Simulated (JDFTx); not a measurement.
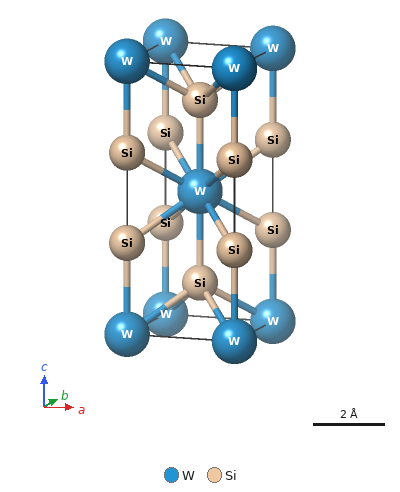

Fig. 1: The structure as given in the input (ball-and-stick view of the cell 2 times as large as that of the calculation, set on its symmetry axes, seen slightly off an axis).

**Run report: WSi2, wannier calculation**

- system: WSi2 (3 atoms in the cell)
- method: Kohn-Sham DFT of a periodic cell, PBEsol with D3(BJ), DFT+U, PseudoDojo-SR-PBE-0.4.1-standard, no spin polarisation (JDFTx 1.7.0 (patched build))

The structure derives from an entry of the Crystallography Open Database.

Input file:
```
include Si2W.lattice
coords-type Lattice
include Si2W.ionpos

ion-species pseudo/W.upf
ion-species pseudo/Si.upf
elec-cutoff 41 328
elec-ex-corr gga-PBEsol
van-der-waals D3BJ
kpoint-folding 6 6 6
elec-smearing Fermi 0.0036749322
elec-n-bands 38
add-U W d 0.128623
forces-output-coords Cartesian

wannier-initial-state run.$VAR
wannier-dump-name wannier.$VAR
wannier localizationMeasure FiniteDifference addAtomicOrbitals yes ignorePtillGroup 12 projectionThresholds 0.1 0.9 saveWfnsRealSpace no
wannier-minimize nIterations 1000 energyDiffThreshold 1e-6
```

Command:
```bash
wannier -c 1 -i wannier.in -o wannier.out
```

Log:
```
*************** JDFTx 1.7.0 (patched build) ***************

Input parsed successfully to the following command list (including defaults):
[... the input with its defaults ...]

---------- Setting up symmetries ----------

Non-trivial transmission matrix:
[   1   0   0  ]
[   0   1   0  ]
[   1   1   1  ]
with reduced lattice vectors:
[      0.000000      6.073202      3.036601  ]
[      6.073202      0.000000      3.036601  ]
[      0.000000      0.000000     -7.398183  ]

Found 16 point-group symmetries of the bravais lattice
Found 16 space-group symmetries with basis
Applied RMS atom displacement 0 bohrs to make symmetries exact.

---------- Initializing the Grid ----------
R =
[      -3.0366       3.0366       3.0366  ]
[       3.0366      -3.0366       3.0366  ]
[      7.39818      7.39818     -7.39818  ]
unit cell volume = 272.873
G =
[ -3.2612e-18    1.03458   0.424644  ]
[    1.03458 -3.2612e-18   0.424644  ]
[    1.03458    1.03458 1.42395e-17  ]
Minimum fftbox size, Smin = [  72  72  72  ]
Chosen fftbox size, S = [  72  72  72  ]

---------- Initializing tighter grid for wavefunction operations ----------
R =
[      -3.0366       3.0366       3.0366  ]
[       3.0366      -3.0366       3.0366  ]
[      7.39818      7.39818     -7.39818  ]
unit cell volume = 272.873
G =
[ -3.2612e-18    1.03458   0.424644  ]
[    1.03458 -3.2612e-18   0.424644  ]
[    1.03458    1.03458 1.42395e-17  ]
Minimum fftbox size, Smin = [  52  52  52  ]
Chosen fftbox size, S = [  54  54  54  ]

---------- Exchange Correlation functional ----------
Initalized PBEsol GGA exchange.
Initalized PBEsol GGA correlation.

---------- Setting up pseudopotentials ----------
Width of ionic core gaussian charges (only for fluid interactions / plotting) set to 0

Reading pseudopotential file 'pseudo/W.upf':
  'W' pseudopotential, 'PBE' functional
  Generated using ONCVPSP code by D. R. Hamann
  14 valence electrons, 4 orbitals, 8 projectors, 1001 radial grid points, with lMax = 3
    5S    l: 0   occupation:  2.0   eigenvalue: -2.905892
    5P    l: 1   occupation:  6.0   eigenvalue: -1.587650
    5D    l: 2   occupation:  4.0   eigenvalue: -0.164649
    6S    l: 0   occupation:  2.0   eigenvalue: -0.209951
  Core radius for overlap checks: 2.00 bohrs.

Reading pseudopotential file 'pseudo/Si.upf':
  'Si' pseudopotential, 'PBE' functional
  Generated using ONCVPSP code by D. R. Hamann
  4 valence electrons, 2 orbitals, 6 projectors, 1001 radial grid points, with lMax = 2
    3S    l: 0   occupation:  2.0   eigenvalue: -0.397365
    3P    l: 1   occupation:  2.0   eigenvalue: -0.149981
  Core radius for overlap checks: 1.86 bohrs.

Initialized 2 species with 3 total atoms.

Folded 1 k-points by 6x6x6 to 216 k-points.

---------- Setting up k-points, bands, fillings ----------
Reduced to 30 k-points under symmetry.
Computing the number of bands and number of electrons
Reading initial fillings from 'run.fillings'.
nElectrons:  22.000000   nBands: 38   nStates: 30

----- Setting up reduced wavefunction bases (one per k-point) -----
average nbasis = 3421.866 , ideal nbasis = 3421.608

Initializing DFT-D3(BJ) calculator:
	Parameters set for gga-PBEsol functional
	s6:  1.000  s8:  2.949
	a1:  0.447  a2:  6.174
	Per-atom parameters loaded for:
	 W:  sqrtQ[a0]:  7.328  Rcov[a0]:  2.324  CN: [ 0.00 1.93 10.92 ]
	Si:  sqrtQ[a0]:  4.883  Rcov[a0]:  1.965  CN: [ 0.00 0.95 1.94 2.94 3.87 ]

---------- Setting up ewald sum ----------
Optimum gaussian width for ewald sums = 2.202084 bohr.
Real space sum over 1573 unit cells with max indices [  5  5  6  ]
Reciprocal space sum over 3375 terms with max indices [  7  7  7  ]

Computing DFT-D3 correction:
# coordination-number W 11.885
# coordination-number Si 8.737 8.737
# diagonal-C6 W 398.10
# diagonal-C6 Si 149.77 149.77
EvdW_6 =   -0.019309
EvdW_8 =   -0.040631

---------- Allocating electronic variables ----------
Reading eigenvalues from 'run.eigenvals'.
Initializing wave functions:  reading from 'run.wfns'

----- Initializing Supercell corresponding to k-point mesh -----
Lattice vector linear combinations in supercell:
[   6   0   0  ]
[   0   6   0  ]
[   0   0   6  ]
Supercell lattice vectors:
[  -18.2196  18.2196  18.2196  ]
[  18.2196  -18.2196  18.2196  ]
[  44.3891  44.3891  -44.3891  ]

---------- Initializing Wannier Function solver ----------

Adding atomic orbitals as trial orbitals (ignoring semicore orbitals):
  Added 6 orbitals each for 1 W atoms.
  Added 4 orbitals each for 2 Si atoms.
  Ignored 1 semicore bands overall.
  Ignored 3 outer-p bands overall.

---------- Initializing supercell grid for Wannier functions ----------
Setting up finite difference formula on k-mesh ... found a 10 neighbour formula.
nbasis = 5745 for k = [   0.000   0.000   0.000  ]

Computing initial overlaps ... done.
WannierMinimize: Iter:   0  Omega:  1.278642044946085e+02  |grad|_K:  3.584e+00
WannierMinimize: Iter:   1  Omega:  1.188363941681905e+02  |grad|_K:  2.162e+00  alpha:  1.000e+00  linmin: -6.617e-01
WannierMinimize: Iter:   2  Omega:  1.141718897719626e+02  |grad|_K:  2.188e+00  alpha:  1.000e+00  linmin:  1.652e-01
WannierMinimize: Iter:   3  Omega:  1.122325449579021e+02  |grad|_K:  1.495e+00  alpha:  1.000e+00  linmin:  7.178e-02
WannierMinimize: Iter:   4  Omega:  1.114146175645516e+02  |grad|_K:  7.559e-01  alpha:  1.000e+00  linmin: -7.044e-01
WannierMinimize: Iter:   5  Omega:  1.109851093950941e+02  |grad|_K:  3.932e-01  alpha:  1.000e+00  linmin: -1.210e-01
WannierMinimize: Iter:   6  Omega:  1.109141252597239e+02  |grad|_K:  4.426e-01  alpha:  1.000e+00  linmin:  1.738e-01
WannierMinimize: Iter:   7  Omega:  1.108650759318560e+02  |grad|_K:  1.697e-01  alpha:  1.000e+00  linmin: -7.209e-01
WannierMinimize: Iter:   8  Omega:  1.108467868304987e+02  |grad|_K:  1.218e-01  alpha:  1.000e+00  linmin: -3.884e-01
WannierMinimize: Iter:   9  Omega:  1.108339126665895e+02  |grad|_K:  1.093e-01  alpha:  1.000e+00  linmin: -3.963e-01
[... 39 further cycles ...]
WannierMinimize: Iter:  49  Omega:  1.051400235117221e+02  |grad|_K:  9.191e-03  alpha:  1.000e+00  linmin: -1.199e-01
WannierMinimize: Iter:  50  Omega:  1.051399743148788e+02  |grad|_K:  7.140e-03  alpha:  1.000e+00  linmin: -1.541e-01
WannierMinimize: Iter:  51  Omega:  1.051399134813213e+02  |grad|_K:  5.904e-03  alpha:  1.000e+00  linmin: -1.896e-01
WannierMinimize: Iter:  52  Omega:  1.051398968959446e+02  |grad|_K:  6.721e-03  alpha:  4.272e-01  linmin: -1.411e-09
WannierMinimize: Iter:  53  Omega:  1.051398799126046e+02  |grad|_K:  3.115e-03  alpha:  1.000e+00  linmin: -1.966e-01
WannierMinimize: Iter:  54  Omega:  1.051398727457754e+02  |grad|_K:  1.932e-03  alpha:  1.000e+00  linmin: -1.445e-01
WannierMinimize: Iter:  55  Omega:  1.051398694684230e+02  |grad|_K:  2.113e-03  alpha:  1.000e+00  linmin: -4.534e-03
WannierMinimize: Iter:  56  Omega:  1.051398678269497e+02  |grad|_K:  1.362e-03  alpha:  1.000e+00  linmin:  8.519e-02
WannierMinimize: Iter:  57  Omega:  1.051398671815563e+02  |grad|_K:  6.496e-04  alpha:  1.000e+00  linmin: -2.164e-01
WannierMinimize: Iter:  58  Omega:  1.051398668151995e+02  |grad|_K:  4.582e-04  alpha:  1.000e+00  linmin: -1.529e-01
WannierMinimize: Converged (|Delta Omega|<1.000000e-06 for 2 iters).

Optimum spread:
	Omega:  1.051398668151995e+02
	OmegaI: 8.533353478892822e+01

Centers in lattice coords:
	[ 5.32711e-08 1.72696e-08 2.90701e-08 ] spread: 14.9449 bohr^2
	[ 2.4822e-08 2.96627e-08 5.4877e-08 ] spread: 6.3739 bohr^2
	[ 3.51661e-08 -7.94586e-10 3.18704e-08 ] spread: 5.90176 bohr^2
	[ -8.31751e-09 -1.15782e-08 -2.9482e-08 ] spread: 6.5081 bohr^2
	[ -3.33507e-10 4.53569e-08 4.23127e-08 ] spread: 5.90176 bohr^2
	[ 1.02151e-08 1.33259e-08 2.37827e-08 ] spread: 6.5936 bohr^2
	[ 0.582086 0.582089 5.5974e-06 ] spread: 5.83851 bohr^2
	[ 0.665101 0.665104 -3.19293e-06 ] spread: 9.07797 bohr^2
	[ 0.749397 0.749399 4.79707e-06 ] spread: 5.46346 bohr^2
	[ 0.665104 0.665096 -7.89041e-06 ] spread: 9.07797 bohr^2
	[ 0.417916 0.417914 -4.75292e-07 ] spread: 5.83851 bohr^2
	[ 0.334895 0.334896 -1.07398e-06 ] spread: 9.07797 bohr^2
	[ 0.250605 0.250603 -4.25447e-07 ] spread: 5.46346 bohr^2
	[ 0.334896 0.334898 2.15543e-06 ] spread: 9.07797 bohr^2
Dumping 'wannier.mlwfH' ... done. Relative discarded imaginary part: 1.202636e-08
Done!
```

Results in brief:

```csv
quantity,value
outcome,converged
space group (tolerance 0.01 Å),I4/mmm (139)
hardware,"1 thread of Arm Neoverse V1, 24 GiB of memory available, shared host"
wall time,10 s
peak memory,0.17 GiB
```

Points of doubt noted for this run: coarse mesh; may be a local minimum. Spin–orbit coupling is left out, which matters for W.
